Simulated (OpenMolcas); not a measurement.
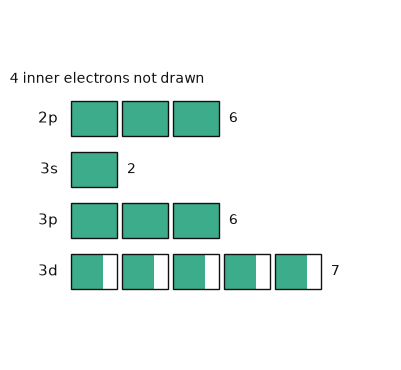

The outer shells of the leading configuration of the lowest level: a box for each of the 2l + 1 orbitals, shaded by the share of the shell that is filled, with the electron count at the right.

Multiconfigurational calculation for Co²⁺ (part 1 of 2)

Co²⁺, among 3 point charges of −2 e at 1.75 Å, trigonal planar (D3h), whose field is part of the energies. Computed at this level: state-averaged CASSCF, active space 7 electrons in the shell 3d, basis ANO-RCC-VDZP, DKH2 scalar Hamiltonian, spin-orbit coupling by RASSI with atomic mean-field integrals (OpenMolcas).

**Input**
```
&GATEWAY
Coord
1

Co 0.0 0.0 0.0
Basis=ANO-RCC-VDZP
Group=NoSym
NoMove
AngMom=0.0 0.0 0.0
AMFI
XField
3 Angstrom 0
1.750000 0.000000 0.000000 -2.000000
-0.875000 1.515544 0.000000 -2.000000
-0.875000 -1.515544 0.000000 -2.000000
&SEWARD
&RASSCF
FileOrb=start.orb
Symmetry=1
Spin=4
nActEl=7 0 0
Inactive=9
Ras2=5
CIRoot=10 10 1
SDav=10
CIMx=300
Iter=120 100
PrWF=0.3
OrbListing=Nothing
MaxOrb=0
>>> COPY $Project.JobIph JOB001
&RASSCF
FileOrb=start.orb
Symmetry=1
Spin=2
nActEl=7 0 0
Inactive=9
Ras2=5
CIRoot=40 40 1
SDav=40
CIMx=300
Iter=120 100
PrWF=0.3
OrbListing=Nothing
MaxOrb=0
>>> COPY $Project.JobIph JOB002
&RASSI
NrOfJobIphs=2 10 40
1 2 3 4 5 6 7 8 9 10
1 2 3 4 5 6 7 8 9 10 11 12 13 14 15 16 17 18 19 20 21 22 23 24 25 26 27
28 29 30 31 32 33 34 35 36 37 38 39 40
IphNames
JOB001
JOB002
EJob
SpinOrbit
DIPRint=1.0
SOCoupling=1000.0
Subsets=2
Property=9
'ANGMOM' 1 'ANGMOM' 2 'ANGMOM' 3 'MLTPL  1' 1 'MLTPL  1' 2 'MLTPL  1' 3
'AMFI' 1 'AMFI' 2 'AMFI' 3
SOProperty=3
'ANGMOM' 1 'ANGMOM' 2 'ANGMOM' 3
```

The file start.orb holds starting orbitals from an earlier step. A driver script formed the levels outside the program, from RASSI's spin-orbit matrix and the active-space energies, averaged over the components of each term or state.

Hardware: 1 thread of Arm Neoverse V1, 24 GiB of memory available, shared host.

Run as:
```bash
OMP_NUM_THREADS=1 MOLCAS_MEM=1689 MOLCAS_PROJECT=a pymolcas a.inp > a.log  # once for each step of the input, in one work folder
```

**The program's output (extracts)**
```
--- SEWARD ---
Basis set label: CO.ANO-RCC...5S4P2D1F.

      Electronic valence basis set:
      ------------------
      Associated Effective Charge  27.000000 au
      Associated Actual Charge     27.000000 au
      Nuclear Model: Point charge

      Shell  nPrim  nBasis  Cartesian Spherical Contaminant
         s      21       5        X
         p      15       4        X
         d      10       2                 X
         f       6       1                 X
                  Relativistic Douglas-Kroll-Hess integrals:
                    - DKH order of Hamiltonian: 2
                    - DKH order of Properties : 0
                  Atomic mean-field integrals
--- RASSCF ---
Wave function specifications:
      -----------------------------

      Number of closed shell electrons          18
      Number of electrons in active shells       7
      Max number of holes in RAS1 space          0
      Max nr of electrons in RAS3 space          0
      Number of inactive orbitals                9
      Number of active orbitals                  5
      Number of secondary orbitals              20
      Spin quantum number                      1.5
      State symmetry                             1
Orbital specifications:
      -----------------------

      Symmetry species                           1
                                                 a
      Frozen orbitals                            0
      Inactive orbitals                          9
      Active orbitals                            5
      RAS1 orbitals                              0
      RAS2 orbitals                              5
      RAS3 orbitals                              0
      Secondary orbitals                        20
      Deleted orbitals                           0
      Number of basis functions                 34
      Number of CSFs                            10
      Number of root(s) required                10
      Iter CI   SX   CI       RASSCF       Energy    max ROT     max BLB   max BLB  Level Ln srch  Step   QN
          iter iter root      energy       change     param      element    value   shift minimum  type update
 Nr of preliminary CI iterations:   1
      Total energies have been shifted. Add                -1000.00 au
        1   1    8    0  -394.56752663    0.00E+00  -8.21E-02   10  23 1  2.62E-01*  0.38   0.00    SX    NO
        2   1    8    0  -394.62991691   -6.24E-02* -5.16E-02    9  22 1  1.79E-01*  0.59   0.00    SX    NO
        3   1    8    0  -394.64962770   -1.97E-02*  2.22E-02    8  21 1 -8.58E-02*  0.45   0.00    SX    NO
        4   1    8    0  -394.65558391   -5.96E-03* -2.32E-02    9  22 1  4.94E-02*  0.52   0.00    SX    NO
        5   1    8    0  -394.65782955   -2.25E-03*  8.52E-03    8  21 1 -3.30E-02*  0.47   0.73    QN   YES
        6   1    7    0  -394.65884559   -1.02E-03*  1.39E-02   12  15 1 -1.00E-02*  0.48   1.48    QN   YES
        7   1    7    0  -394.65915733   -3.12E-04* -6.58E-03   12  15 1 -3.70E-03*  0.48   1.34    QN   YES
        8   1    6    0  -394.65920073   -4.34E-05*  1.26E-03   12  25 1 -1.35E-03*  0.48   1.19    QN   YES
        9   1    6    0  -394.65920463   -3.90E-06*  7.03E-04   10  18 1  4.74E-04*  0.48   1.39    QN   YES
       10   1    6    0  -394.65920549   -8.60E-07*  3.39E-04   12  15 1  1.49E-04*  0.48   1.28    QN   YES
       11   1    5    0  -394.65920563   -1.46E-07*  2.57E-04   12  25 1  9.66E-05   0.48   1.43    QN   YES
       12   1    5    0  -394.65920568   -4.70E-08*  1.90E-04   10  18 1 -5.36E-05   0.48   1.51    QN   YES
       13   1    5    0  -394.65920570   -1.76E-08* -7.20E-05   10  18 1 -3.13E-05   0.48   1.37    QN   YES
       14   1    4    0  -394.65920570   -3.69E-09  -9.57E-06   10  23 1 -1.39E-05   0.48   1.25    QN   YES
      Convergence after 14 iterations
       15   1    4    0  -394.65920570   -3.92E-10  -9.57E-06   10  23 1 -3.55E-06   0.48   1.25    QN   YES
      Natural orbitals and occupation numbers for root  1
      sym 1:   1.900222   1.099778   1.900222   1.099778   1.000000
      Natural orbitals and occupation numbers for root  2
      sym 1:   1.099778   1.099778   1.000000   1.900222   1.900222
      Natural orbitals and occupation numbers for root  3
      sym 1:   1.959381   1.040619   1.000000   1.959381   1.040619
::    RASSCF root number  1 Total energy:  -1394.71087481
::    RASSCF root number  2 Total energy:  -1394.71087481
::    RASSCF root number  3 Total energy:  -1394.70737228
::    RASSCF root number  4 Total energy:  -1394.68676580
::    RASSCF root number  5 Total energy:  -1394.68676579
::    RASSCF root number  6 Total energy:  -1394.66487556
::    RASSCF root number  7 Total energy:  -1394.66481034
::    RASSCF root number  8 Total energy:  -1394.61135267
::    RASSCF root number  9 Total energy:  -1394.61135266
::    RASSCF root number 10 Total energy:  -1394.53701232
--- RASSCF ---
Wave function specifications:
      -----------------------------

      Number of closed shell electrons          18
      Number of electrons in active shells       7
      Max number of holes in RAS1 space          0
      Max nr of electrons in RAS3 space          0
      Number of inactive orbitals                9
      Number of active orbitals                  5
      Number of secondary orbitals              20
      Spin quantum number                      0.5
      State symmetry                             1
Orbital specifications:
      -----------------------

      Symmetry species                           1
                                                 a
      Frozen orbitals                            0
      Inactive orbitals                          9
      Active orbitals                            5
      RAS1 orbitals                              0
      RAS2 orbitals                              5
      RAS3 orbitals                              0
      Secondary orbitals                        20
      Deleted orbitals                           0
      Number of basis functions                 34
      Number of CSFs                            40
      Number of root(s) required                40
      Iter CI   SX   CI       RASSCF       Energy    max ROT     max BLB   max BLB  Level Ln srch  Step   QN
          iter iter root      energy       change     param      element    value   shift minimum  type update
 Nr of preliminary CI iterations:   1
      Total energies have been shifted. Add                -1000.00 au
        1   1    7    0  -394.53966009    0.00E+00  -5.21E-03   13  26 1 -1.46E-02*  0.46   0.00    SX    NO
        2   1    8    0  -394.53996468   -3.05E-04*  2.29E-03    9  21 1 -1.50E-02*  0.44   0.00    SX    NO
        3   1    7    0  -394.54002956   -6.49E-05*  1.68E-03    7  22 1  5.94E-03*  0.45   0.00    SX    NO
        4   1    7    0  -394.54005270   -2.31E-05*  1.11E-03    9  21 1 -4.94E-03*  0.44   0.00    SX    NO
        5   1    7    0  -394.54006195   -9.25E-06*  4.10E-04    7  22 1  2.91E-03*  0.45   0.61    QN   YES
        6   1    6    0  -394.54006858   -6.63E-06* -1.31E-04   12  15 1 -1.37E-04*  0.45   1.02    QN   YES
        7   1    5    0  -394.54006869   -1.13E-07* -1.73E-04   12  15 1 -8.11E-05   0.45   2.33    LS   YES
        8   1    5    0  -394.54006875   -5.44E-08* -4.92E-05   13  26 1  7.11E-05   0.45   1.00    QN   YES
        9   1    5    0  -394.54006876   -1.47E-08* -6.67E-05   12  16 1 -1.96E-05   0.45   1.62    QN   YES
       10   1    5    0  -394.54006877   -6.69E-09   4.47E-05   13  26 1 -1.90E-05   0.45   1.41    QN   YES
      Convergence after 10 iterations
       11   1    5    0  -394.54006877   -2.00E-09   4.47E-05   13  26 1 -1.39E-05   0.45   1.41    QN   YES
      Natural orbitals and occupation numbers for root  1
      sym 1:   1.499995   1.004901   1.999994   1.499993   0.995117
      Natural orbitals and occupation numbers for root  2
      sym 1:   1.499993   0.995118   1.999994   1.499995   1.004900
      Natural orbitals and occupation numbers for root  3
      sym 1:   1.846725   1.073007   1.163473   1.837157   1.079638
::    RASSCF root number  1 Total energy:  -1394.62692322
::    RASSCF root number  2 Total energy:  -1394.62692322
::    RASSCF root number  3 Total energy:  -1394.62203363
::    RASSCF root number  4 Total energy:  -1394.62203363
::    RASSCF root number  5 Total energy:  -1394.62158600
::    RASSCF root number  6 Total energy:  -1394.62130467
::    RASSCF root number  7 Total energy:  -1394.61905211
::    RASSCF root number  8 Total energy:  -1394.61905211
::    RASSCF root number  9 Total energy:  -1394.61182198
::    RASSCF root number 10 Total energy:  -1394.61182198
::    RASSCF root number 11 Total energy:  -1394.60213275
::    RASSCF root number 12 Total energy:  -1394.60213274
::    RASSCF root number 13 Total energy:  -1394.60166367
::    RASSCF root number 14 Total energy:  -1394.59419196
::    RASSCF root number 15 Total energy:  -1394.58633943
::    RASSCF root number 16 Total energy:  -1394.58633943
::    RASSCF root number 17 Total energy:  -1394.57523960
::    RASSCF root number 18 Total energy:  -1394.57517731
::    RASSCF root number 19 Total energy:  -1394.57517731
::    RASSCF root number 20 Total energy:  -1394.56523414
::    RASSCF root number 21 Total energy:  -1394.56499491
::    RASSCF root number 22 Total energy:  -1394.55824138
::    RASSCF root number 23 Total energy:  -1394.55534788
::    RASSCF root number 24 Total energy:  -1394.55534788
::    RASSCF root number 25 Total energy:  -1394.54689113
::    RASSCF root number 26 Total energy:  -1394.54689112
::    RASSCF root number 27 Total energy:  -1394.54233547
::    RASSCF root number 28 Total energy:  -1394.54233546
::    RASSCF root number 29 Total energy:  -1394.49748349
::    RASSCF root number 30 Total energy:  -1394.49697994
```

(Continued in part 2.) Outcome of the run: converged.

Timing: the OpenMolcas run behind this took 12 s of wall time on one thread of Arm Neoverse V1. The machine was shared with other jobs, which can slow a run.
